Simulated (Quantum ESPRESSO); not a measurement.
## TiPd: fields calculation (part 1 of 2)

The run: fields calculation of TiPd (4 atoms in the cell). Method and program: Kohn-Sham DFT of a periodic cell, vdW-DF2, SG15 PBE 1.2, no spin polarisation (Quantum ESPRESSO 7.5).

The structure derives from an entry of the Crystallography Open Database.

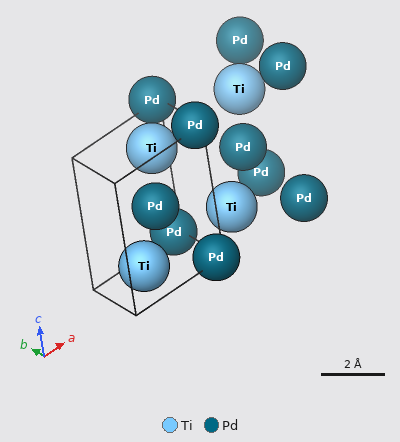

*The structure (spheres-only view of the cell of the calculation, set on other vectors, repeated 2 × 1 × 1, seen slightly off an axis). An atom can appear more than once, as a periodic image.*

### The input
```
&CONTROL
  calculation = 'scf'
  prefix = 'pwscf'
  outdir = './tmp'
  pseudo_dir = './pseudo'
  tprnfor = .true.
  tstress = .true.
  disk_io = 'low'
/
&SYSTEM
  ibrav = 0
  nat = 4
  ntyp = 2
  ecutwfc = 70
  nbnd = 40
  input_dft = 'vdw-df2'
  occupations = 'smearing'
  smearing = 'mv'
  degauss = 0.00734986
/
&ELECTRONS
  conv_thr = 8d-10
  electron_maxstep = 120
  mixing_beta = 0.5
/
ATOMIC_SPECIES
Ti    47.8670 Ti_ONCV_PBE-1.2.upf
Pd   106.4200 Pd_ONCV_PBE-1.2.upf
CELL_PARAMETERS angstrom
  -3.1800000000    0.0000000000   -3.1800000000
   0.0000000000   -3.1800000000   -3.1800000000
  -3.1800000000   -3.1800000000    0.0000000000
ATOMIC_POSITIONS crystal
Ti     0.2554636800    0.2727208200    0.2064141300
Ti     0.7445363200    0.7272791800    0.7935858700
Pd     0.5163793800    0.4327864900    0.4658284200
Pd     0.9836206200    0.0672135100    0.0341715800
K_POINTS automatic
6 6 6 0 0 0
```

### File pp_density.in
```
&INPUTPP
  prefix = 'pwscf'
  outdir = './tmp'
  filplot = 'density.dat'
  plot_num = 0
/
&PLOT
  nfile = 1
  filepp(1) = 'density.dat'
  iflag = 3
  output_format = 6
  fileout = 'density.cube'
/
```

### File pp_potential.in
```
&INPUTPP
  prefix = 'pwscf'
  outdir = './tmp'
  filplot = 'potential.dat'
  plot_num = 11
/
&PLOT
  nfile = 1
  filepp(1) = 'potential.dat'
  iflag = 3
  output_format = 6
  fileout = 'potential.cube'
/
```

### File pp_elf.in
```
&INPUTPP
  prefix = 'pwscf'
  outdir = './tmp'
  filplot = 'elf.dat'
  plot_num = 8
/
&PLOT
  nfile = 1
  filepp(1) = 'elf.dat'
  iflag = 3
  output_format = 6
  fileout = 'elf.cube'
/
```

### File pp_potential_ks.in
```
&INPUTPP
  prefix = 'pwscf'
  outdir = './tmp'
  filplot = 'potential_ks.dat'
  plot_num = 1
/
&PLOT
  nfile = 1
  filepp(1) = 'potential_ks.dat'
  iflag = 3
  output_format = 6
  fileout = 'potential_ks.cube'
/
```

Run on 1 thread of AMD EPYC (Zen 4), 16 GiB of memory available, shared host.

Launched with:
```bash
OMP_NUM_THREADS=1 pw.x -in pw.in > pw.out
OMP_NUM_THREADS=1 pp.x -in pp_density.in > pp_density.out
OMP_NUM_THREADS=1 pp.x -in pp_potential.in > pp_potential.out
OMP_NUM_THREADS=1 pp.x -in pp_elf.in > pp_elf.out
OMP_NUM_THREADS=1 pp.x -in pp_potential_ks.in > pp_potential_ks.out
```

### Log
```
This program is part of the open-source Quantum ESPRESSO suite
     for quantum simulation of materials; please cite
         "P. Giannozzi et al., J. Phys.:Condens. Matter 21 395502 (2009);
         "P. Giannozzi et al., J. Phys.:Condens. Matter 29 465901 (2017);
         "P. Giannozzi et al., J. Chem. Phys. 152 154105 (2020);
          URL
     in publications or presentations arising from this work. More details at

     IMPORTANT: XC functional enforced from input :
     Exchange-correlation= VDW-DF2
                           (   1   4  13   0   2   0   0)
     Any further DFT definition will be discarded
     Please, verify this is what you really want

     G-vector sticks info
     --------------------
     sticks:   dense  smooth     PW     G-vecs:    dense   smooth      PW
     Sum        1393    1393    409                34333    34333    5329

     Using Slab Decomposition

     bravais-lattice index     =            0
     lattice parameter (alat)  =       8.4985  a.u.
     unit-cell volume          =     434.0182 (a.u.)^3
     number of atoms/cell      =            4
     number of atomic types    =            2
     number of electrons       =        60.00
     number of Kohn-Sham states=           40
     kinetic-energy cutoff     =      70.0000  Ry
     charge density cutoff     =     280.0000  Ry
     scf convergence threshold =      8.0E-10
     mixing beta               =       0.5000
     number of iterations used =            8  plain     mixing
     Exchange-correlation= VDW-DF2
                           (   1   4  13   0   2   0   0)

     celldm(1)=   8.498475  celldm(2)=   0.000000  celldm(3)=   0.000000
     celldm(4)=   0.000000  celldm(5)=   0.000000  celldm(6)=   0.000000

     crystal axes: (cart. coord. in units of alat)
               a(1) = (  -0.707107   0.000000  -0.707107 )
               a(2) = (   0.000000  -0.707107  -0.707107 )
               a(3) = (  -0.707107  -0.707107   0.000000 )

     reciprocal axes: (cart. coord. in units 2 pi/alat)
               b(1) = ( -0.707107  0.707107 -0.707107 )
               b(2) = (  0.707107 -0.707107 -0.707107 )
               b(3) = ( -0.707107 -0.707107  0.707107 )

     PseudoPot. # 1 for Ti read from file:
     Ti_ONCV_PBE-1.2.upf
     Pseudo is Norm-conserving, Zval = 12.0
     Generated using ONCVPSP code by D. R. Hamann
     Using radial grid of  602 points,  6 beta functions with:
                l(1) =   0
                l(2) =   0
                l(3) =   1
                l(4) =   1
                l(5) =   2
                l(6) =   2

     PseudoPot. # 2 for Pd read from file:
     Pd_ONCV_PBE-1.2.upf
     Pseudo is Norm-conserving, Zval = 18.0
     Generated using ONCVPSP code by D. R. Hamann
     Using radial grid of  602 points,  6 beta functions with:
                l(1) =   0
                l(2) =   0
                l(3) =   1
                l(4) =   1
                l(5) =   2
                l(6) =   2

     atomic species   valence    mass     pseudopotential
     Ti               12.00    47.86700     Ti( 1.00)
     Pd               18.00   106.42000     Pd( 1.00)

     No symmetry found

   Cartesian axes

     site n.     atom                  positions (alat units)
         1        Ti     tau(   1) = (  -0.3265969  -0.3387996  -0.3734828  )
         2        Ti     tau(   2) = (  -1.0876166  -1.0754140  -1.0407307  )
         3        Pd     tau(   3) = (  -0.6945258  -0.6354167  -0.6711616  )
         4        Pd     tau(   4) = (  -0.7196878  -0.0716901  -0.7430519  )

     number of k points=   112  Marzari-Vanderbilt smearing, width (Ry)=  0.0073

     Number of k-points >= 100: set verbosity='high' to print them.

     Dense  grid:    34333 G-vectors     FFT dimensions: (  45,  45,  45)

     Initial potential from superposition of free atoms

     starting charge      59.6911, renormalised to      60.0000

     %%%%%%%%%%%%%%%%%%%%%%%%%%%%%%%%%%%%%%%%%%%%%%%%%%%%%%%%%%%%%%%%%%%%%%%%
     %                                                                      %
     % You are using vdW-DF, which was implemented by the Thonhauser group. %
     % Please cite the following two papers that made this development      %
     % possible and the two reviews that describe the various versions:     %
     %                                                                      %
     %   T. Thonhauser et al., PRL 115, 136402 (2015).                      %
     %   T. Thonhauser et al., PRB 76, 125112 (2007).                       %
     %   K. Berland et al., Rep. Prog. Phys. 78, 066501 (2015).             %
     %   D.C. Langreth et al., J. Phys.: Condens. Matter 21, 084203 (2009). %
     %                                                                      %
     % If you are calculating stress with vdW-DF, please also cite:         %
     %                                                                      %
     %   R. Sabatini et al., J. Phys.: Condens. Matter 24, 424209 (2012).   %
     %                                                                      %
     %%%%%%%%%%%%%%%%%%%%%%%%%%%%%%%%%%%%%%%%%%%%%%%%%%%%%%%%%%%%%%%%%%%%%%%%

     %%%%%%%%%%%%%%%%%%%%%%%%%%%%%%%%%%%%%%%%%%%%%%%%%%%%%%%%%%%%%%%%%%%%%%%%
     %                                                                      %
     %  vdW-DF NEWS:                                                        %
     %                                                                      %
     %  * vdW-DF3 is now available. DOI: 10.1021/acs.jctc.0c00471           %
     %    use with input_dft = 'vdW-DF3-opt1' or 'vdW-DF3-opt2'             %
     %                                                                      %
     %  * Unscreened and range-separated hybrid vdW-DF-cx functionals       %
     %    DOI: 10.1063/1.4986522 and 10.1088/1361-648X/ac2ad2               %
     %    use with input_dft = 'vdW-DF-cx0'    and 'vdW-DF-ahcx'            %
     %  * Unscreened and range-separated hybrid vdW-DF2-b86r functionals    %
     %    DOI: 10.1063/1.4986522 and DOI: 10.1103/PhysRevX.12.041003        %
     %    use with input_dft = 'vdW-DF2-br0' and 'vdW-DF2-ahbr'             %
     %                                                                      %
     %%%%%%%%%%%%%%%%%%%%%%%%%%%%%%%%%%%%%%%%%%%%%%%%%%%%%%%%%%%%%%%%%%%%%%%%

     Starting wfcs are random

     Self-consistent Calculation

     iteration #  1     ecut=    70.00 Ry     beta= 0.50
     Davidson diagonalization with overlap
     ethr =  1.00E-02,  avg # of iterations = 10.3

     total energy              =    -739.37652164 Ry
     estimated scf accuracy    <       0.66363198 Ry

     iteration #  2     ecut=    70.00 Ry     beta= 0.50
     Davidson diagonalization with overlap
     ethr =  1.11E-03,  avg # of iterations =  3.0

     total energy              =    -738.71886786 Ry
     estimated scf accuracy    <       7.90481372 Ry

     iteration #  3     ecut=    70.00 Ry     beta= 0.50
     Davidson diagonalization with overlap
     ethr =  1.11E-03,  avg # of iterations =  2.1

     total energy              =    -739.70665322 Ry
     estimated scf accuracy    <       0.16856080 Ry

     iteration #  4     ecut=    70.00 Ry     beta= 0.50
     Davidson diagonalization with overlap
     ethr =  2.81E-04,  avg # of iterations =  1.0

     total energy              =    -739.70251329 Ry
     estimated scf accuracy    <       0.19272751 Ry

     iteration #  5     ecut=    70.00 Ry     beta= 0.50
     Davidson diagonalization with overlap
     ethr =  2.81E-04,  avg # of iterations =  1.0

     total energy              =    -739.70547804 Ry
     estimated scf accuracy    <       0.03544861 Ry

     iteration #  6     ecut=    70.00 Ry     beta= 0.50
     Davidson diagonalization with overlap
     ethr =  5.91E-05,  avg # of iterations =  1.9

     total energy              =    -739.70945590 Ry
     estimated scf accuracy    <       0.00023425 Ry

     iteration #  7     ecut=    70.00 Ry     beta= 0.50
     Davidson diagonalization with overlap
     ethr =  3.90E-07,  avg # of iterations =  4.5

     total energy              =    -739.70958065 Ry
     estimated scf accuracy    <       0.00030165 Ry

     iteration #  8     ecut=    70.00 Ry     beta= 0.50
     Davidson diagonalization with overlap
     ethr =  3.90E-07,  avg # of iterations =  1.0

     total energy              =    -739.70954569 Ry
     estimated scf accuracy    <       0.00028668 Ry

     iteration #  9     ecut=    70.00 Ry     beta= 0.50
     Davidson diagonalization with overlap
     ethr =  3.90E-07,  avg # of iterations =  1.4

     total energy              =    -739.70956536 Ry
     estimated scf accuracy    <       0.00001238 Ry

     iteration # 10     ecut=    70.00 Ry     beta= 0.50
     Davidson diagonalization with overlap
     ethr =  2.06E-08,  avg # of iterations =  2.2

     total energy              =    -739.70956701 Ry
     estimated scf accuracy    <       0.00000020 Ry

     iteration # 11     ecut=    70.00 Ry     beta= 0.50
     Davidson diagonalization with overlap
     ethr =  3.31E-10,  avg # of iterations =  3.7

     total energy              =    -739.70956707 Ry
     estimated scf accuracy    <       0.00000003 Ry

     iteration # 12     ecut=    70.00 Ry     beta= 0.50
     Davidson diagonalization with overlap
     ethr =  5.80E-11,  avg # of iterations =  2.0

     total energy              =    -739.70956708 Ry
     estimated scf accuracy    <          1.7E-09 Ry

     iteration # 13     ecut=    70.00 Ry     beta= 0.50
     Davidson diagonalization with overlap
     ethr =  2.88E-12,  avg # of iterations =  2.1

     End of self-consistent calculation

     Number of k-points >= 100: set verbosity='high' to print the bands.

     the Fermi energy is    17.1665 ev

!    total energy              =    -739.70956708 Ry
     estimated scf accuracy    <          3.0E-10 Ry
     smearing contrib. (-TS)   =       0.00009848 Ry
     internal energy E=F+TS    =    -739.70966556 Ry

     The total energy is F=E-TS. E is the sum of the following terms:
     one-electron contribution =    -282.35544411 Ry
     hartree contribution      =     169.27427447 Ry
     xc contribution           =     -80.76389138 Ry
     ewald contribution        =    -545.86460454 Ry

     convergence has been achieved in  13 iterations

     Forces acting on atoms (cartesian axes, Ry/au):

     atom    1 type  1   force =    -0.03656236   -0.02907416    0.00260495
     atom    2 type  1   force =     0.05591007    0.01081732   -0.05329852
     atom    3 type  2   force =    -0.02203793   -0.11472841   -0.00941711
     atom    4 type  2   force =     0.00269022    0.13298526    0.06011068

     Total force =     0.208123     Total SCF correction =     0.000017

     Computing stress (Cartesian axis) and pressure

          total   stress  (Ry/bohr**3)                   (kbar)     P=      197.14
   0.00115083   0.00003830   0.00008089          169.29        5.63       11.90
   0.00003830   0.00165511   0.00016262            5.63      243.48       23.92
   0.00008089   0.00016262   0.00121440           11.90       23.92      178.64

=------------------------------------------------------------------------------=
   JOB DONE.
=------------------------------------------------------------------------------=
```

### File pp_density.out
```
This program is part of the open-source Quantum ESPRESSO suite
     for quantum simulation of materials; please cite
         "P. Giannozzi et al., J. Phys.:Condens. Matter 21 395502 (2009);
         "P. Giannozzi et al., J. Phys.:Condens. Matter 29 465901 (2017);
         "P. Giannozzi et al., J. Chem. Phys. 152 154105 (2020);
          URL
     in publications or presentations arising from this work. More details at

     ./tmp/pwscf.save/

     IMPORTANT: XC functional enforced from input :
     Exchange-correlation= VDW-DF2
                           (   1   4  13   0   2   0   0)
     Any further DFT definition will be discarded
     Please, verify this is what you really want

     G-vector sticks info
     --------------------
     sticks:   dense  smooth     PW     G-vecs:    dense   smooth      PW
     Sum        1393    1393    409                34333    34333    5329

     Using Slab Decomposition
```

The Quantum ESPRESSO run behind this (4 atoms in its input) took 10 min of wall time on one thread of AMD EPYC 9R14 (Zen 4). The machine was shared with other jobs, which can slow a run.
